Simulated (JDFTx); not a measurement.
**Run report: PbSe, band-structure run**

System: PbSe (Fm-3m, 2 atoms in the cell).
Method: Kohn-Sham DFT of a periodic cell, LDA, SG15-PBE-1.2, no spin polarisation (JDFTx 1.7.0 (patched build)).

The structure derives from an entry of the Crystallography Open Database.

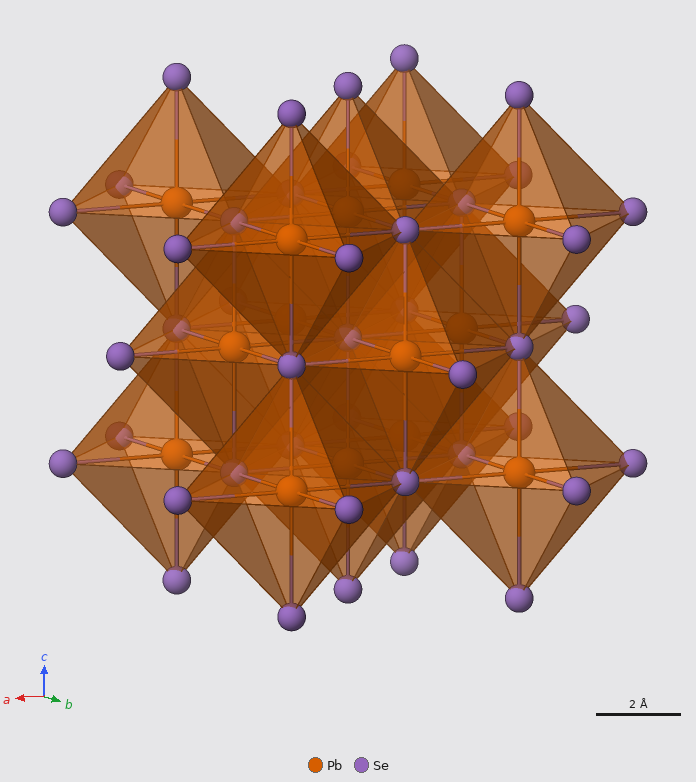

Fig. 1: The input geometry (polyhedral view of the cell 4 times as large as that of the calculation, set on its symmetry axes, seen at an oblique angle; polyhedra are completed across the faces of the cell). An atom can appear more than once, as a periodic image.

### Summary

| quantity | value |
| --- | --- |
| outcome | converged |
| space group (tolerance 0.01 Å) | Fm-3m (225) |
| electrons treated | 20 |
| Fermi energy | 8.649 eV |
| gap on the band path | 0.04 eV |
| hardware | 1 thread of Intel Xeon @ 2.90GHz (Ice Lake), 192 GiB of memory available, shared host |
| wall time | 55 s |
| peak memory | 0.12 GiB |

### Notes

The settings depart from the standard set-up of this series, which can bear on the numbers. Notes on the run: WARNING: this pseudopotential is for another kind of functional than that of the calculation, 'lda-PW'. Points of doubt noted for this run: coarse mesh. Spin–orbit coupling is left out, which matters for Pb.

### The input
```
lattice \
    0.0000000000     3.0606500000     3.0606500000 \
    3.0606500000     0.0000000000     3.0606500000 \
    3.0606500000     3.0606500000     0.0000000000
latt-scale 1.889726124626 1.889726124626 1.889726124626
coords-type Lattice
ion Pb     0.0000000000     0.0000000000     0.0000000000 1
ion Se     0.5000000000     0.5000000000     0.5000000000 1

ion-species pseudo/Pb.upf
ion-species pseudo/Se.upf
elec-cutoff 40 320
elec-ex-corr lda-PW
elec-smearing Fermi 0.0018374661
elec-n-bands 16
electronic-minimize nIterations 30 energyDiffThreshold 1e-06
davidson-band-ratio 1.3
forces-output-coords Cartesian
include path.kpoints
symmetries none
fix-electron-density run.$VAR

dump-name bands.$VAR
dump End Ecomponents EigStats BandEigs Kpoints Forces
```

### File path.kpoints
```
kpoint +0.0000000000 +0.0000000000 +0.0000000000 0.020000000000
kpoint +0.0714285714 +0.0000000000 +0.0714285714 0.020000000000
kpoint +0.1428571429 +0.0000000000 +0.1428571429 0.020000000000
kpoint +0.2142857143 +0.0000000000 +0.2142857143 0.020000000000
kpoint +0.2857142857 +0.0000000000 +0.2857142857 0.020000000000
kpoint +0.3571428571 +0.0000000000 +0.3571428571 0.020000000000
kpoint +0.4285714286 +0.0000000000 +0.4285714286 0.020000000000
kpoint +0.5000000000 +0.0000000000 +0.5000000000 0.020000000000
kpoint +0.5000000000 +0.0833333333 +0.5833333333 0.020000000000
kpoint +0.5000000000 +0.1666666667 +0.6666666667 0.020000000000
kpoint +0.5000000000 +0.2500000000 +0.7500000000 0.020000000000
kpoint +0.4375000000 +0.3125000000 +0.7500000000 0.020000000000
kpoint +0.3750000000 +0.3750000000 +0.7500000000 0.020000000000
kpoint +0.3281250000 +0.3281250000 +0.6562500000 0.020000000000
kpoint +0.2812500000 +0.2812500000 +0.5625000000 0.020000000000
kpoint +0.2343750000 +0.2343750000 +0.4687500000 0.020000000000
kpoint +0.1875000000 +0.1875000000 +0.3750000000 0.020000000000
kpoint +0.1406250000 +0.1406250000 +0.2812500000 0.020000000000
kpoint +0.0937500000 +0.0937500000 +0.1875000000 0.020000000000
kpoint +0.0468750000 +0.0468750000 +0.0937500000 0.020000000000
kpoint +0.0000000000 +0.0000000000 +0.0000000000 0.020000000000
kpoint +0.0833333333 +0.0833333333 +0.0833333333 0.020000000000
kpoint +0.1666666667 +0.1666666667 +0.1666666667 0.020000000000
kpoint +0.2500000000 +0.2500000000 +0.2500000000 0.020000000000
kpoint +0.3333333333 +0.3333333333 +0.3333333333 0.020000000000
kpoint +0.4166666667 +0.4166666667 +0.4166666667 0.020000000000
kpoint +0.5000000000 +0.5000000000 +0.5000000000 0.020000000000
kpoint +0.5250000000 +0.4500000000 +0.5250000000 0.020000000000
kpoint +0.5500000000 +0.4000000000 +0.5500000000 0.020000000000
kpoint +0.5750000000 +0.3500000000 +0.5750000000 0.020000000000
kpoint +0.6000000000 +0.3000000000 +0.6000000000 0.020000000000
kpoint +0.6250000000 +0.2500000000 +0.6250000000 0.020000000000
kpoint +0.5625000000 +0.2500000000 +0.6875000000 0.020000000000
kpoint +0.5000000000 +0.2500000000 +0.7500000000 0.020000000000
kpoint +0.5000000000 +0.2916666667 +0.7083333333 0.020000000000
kpoint +0.5000000000 +0.3333333333 +0.6666666667 0.020000000000
kpoint +0.5000000000 +0.3750000000 +0.6250000000 0.020000000000
kpoint +0.5000000000 +0.4166666667 +0.5833333333 0.020000000000
kpoint +0.5000000000 +0.4583333333 +0.5416666667 0.020000000000
kpoint +0.5000000000 +0.5000000000 +0.5000000000 0.020000000000
kpoint +0.4791666667 +0.4791666667 +0.5416666667 0.020000000000
kpoint +0.4583333333 +0.4583333333 +0.5833333333 0.020000000000
kpoint +0.4375000000 +0.4375000000 +0.6250000000 0.020000000000
kpoint +0.4166666667 +0.4166666667 +0.6666666667 0.020000000000
kpoint +0.3958333333 +0.3958333333 +0.7083333333 0.020000000000
kpoint +0.3750000000 +0.3750000000 +0.7500000000 0.020000000000
kpoint +0.6250000000 +0.2500000000 +0.6250000000 0.020000000000
kpoint +0.5833333333 +0.1666666667 +0.5833333333 0.020000000000
kpoint +0.5416666667 +0.0833333333 +0.5416666667 0.020000000000
kpoint +0.5000000000 +0.0000000000 +0.5000000000 0.020000000000
```

Command:
```bash
jdftx -c 1 -i bands.in -o bands.out
```

### Output
```
*************** JDFTx 1.7.0 (patched build) ***************

Input parsed successfully to the following command list (including defaults):
[... the input with its defaults ...]

---------- Initializing the Grid ----------
R =
[            0      5.78379      5.78379  ]
[      5.78379            0      5.78379  ]
[      5.78379      5.78379            0  ]
unit cell volume = 386.961
G =
[  -0.543172   0.543172   0.543172  ]
[   0.543172  -0.543172   0.543172  ]
[   0.543172   0.543172  -0.543172  ]
Minimum fftbox size, Smin = [  68  68  68  ]
Chosen fftbox size, S = [  70  70  70  ]

---------- Initializing tighter grid for wavefunction operations ----------
R =
[            0      5.78379      5.78379  ]
[      5.78379            0      5.78379  ]
[      5.78379      5.78379            0  ]
unit cell volume = 386.961
G =
[  -0.543172   0.543172   0.543172  ]
[   0.543172  -0.543172   0.543172  ]
[   0.543172   0.543172  -0.543172  ]
Minimum fftbox size, Smin = [  48  48  48  ]
Chosen fftbox size, S = [  48  48  48  ]

---------- Exchange Correlation functional ----------
Initalized Slater LDA exchange.
Initalized Perdew-Wang LDA correlation.

---------- Setting up pseudopotentials ----------
Width of ionic core gaussian charges (only for fluid interactions / plotting) set to 0

Reading pseudopotential file 'pseudo/Pb.upf':
  'Pb' pseudopotential, 'PBE' functional
  WARNING: this pseudopotential is for another kind of functional than that of the calculation, 'lda-PW'.
  Generated using ONCVPSP code by D. R. Hamann
  14 valence electrons, 0 orbitals, 8 projectors, 602 radial grid points, with lMax = 3
  Core radius for overlap checks: 3.09 bohrs.

Reading pseudopotential file 'pseudo/Se.upf':
  'Se' pseudopotential, 'PBE' functional
  WARNING: this pseudopotential is for another kind of functional than that of the calculation, 'lda-PW'.
  Generated using ONCVPSP code by D. R. Hamann
  6 valence electrons, 0 orbitals, 6 projectors, 602 radial grid points, with lMax = 2
  Core radius for overlap checks: 2.56 bohrs.

Initialized 2 species with 2 total atoms.

Folded 50 k-points by 1x1x1 to 50 k-points.

---------- Setting up k-points, bands, fillings ----------
No reducable k-points.
Computing the number of bands and number of electrons
Calculating initial fillings.
nElectrons:  20.000000   nBands: 16   nStates: 50

----- Setting up reduced wavefunction bases (one per k-point) -----
average nbasis = 4676.540 , ideal nbasis = 4675.753

---------- Setting up ewald sum ----------
Optimum gaussian width for ewald sums = 2.626897 bohr.
Real space sum over 1331 unit cells with max indices [  5  5  5  ]
Reciprocal space sum over 2197 terms with max indices [  6  6  6  ]

---------- Allocating electronic variables ----------
Reading n from file 'run.n' ... done
Initializing wave functions:  (No orbitals for LCAO)  bandwidth-limited random numbers

----------- Band structure minimization -------------
Minimization will be done independently for each quantum number.

---- Minimization of quantum number:     0  [ +0.0000000 +0.0000000 +0.0000000 ]  0.040000000 ----
BandDavidson: Iter:   0  Eband: +0.321928410911096
BandDavidson: Iter:   1  Eband: +0.216547002585914  dEband: -1.053814e-01
BandDavidson: Iter:   2  Eband: +0.126034666356697  dEband: -9.051234e-02
BandDavidson: Iter:   3  Eband: +0.096371843319862  dEband: -2.966282e-02
[... 708 lines of inner loops ...]
BandDavidson: Iter:  13  Eband: +0.096215553221664  dEband: -1.244228e-06
BandDavidson: Iter:  14  Eband: +0.096214936816266  dEband: -6.164054e-07
BandDavidson: Converged (dEband<1.000000e-06)
	FillingsUpdate:  mu: +0.317843815  nElectrons: 20.000000
WARNING: these k-points are no uniform mesh, so that mu and the fillings of partly filled bands are only those of these points: take mu from the calculation that made the density or potential.

Dumping 'bands.eigStats' ...
	eMin: -0.307153 at state 7 ( [ +0.500000 +0.000000 +0.500000 ] spin 0 )
	HOMO: +0.317113 at state 39 ( [ +0.500000 +0.500000 +0.500000 ] spin 0 )
	mu  : +0.317844
	LUMO: +0.318575 at state 26 ( [ +0.500000 +0.500000 +0.500000 ] spin 0 )
	eMax: +0.754497 at state 34 ( [ +0.500000 +0.291667 -0.291667 ] spin 0 )
	HOMO-LUMO gap: +0.001463
	Optical gap  : +0.001463 at state 26 ( [ +0.500000 +0.500000 +0.500000 ] spin 0 )
Done!
```
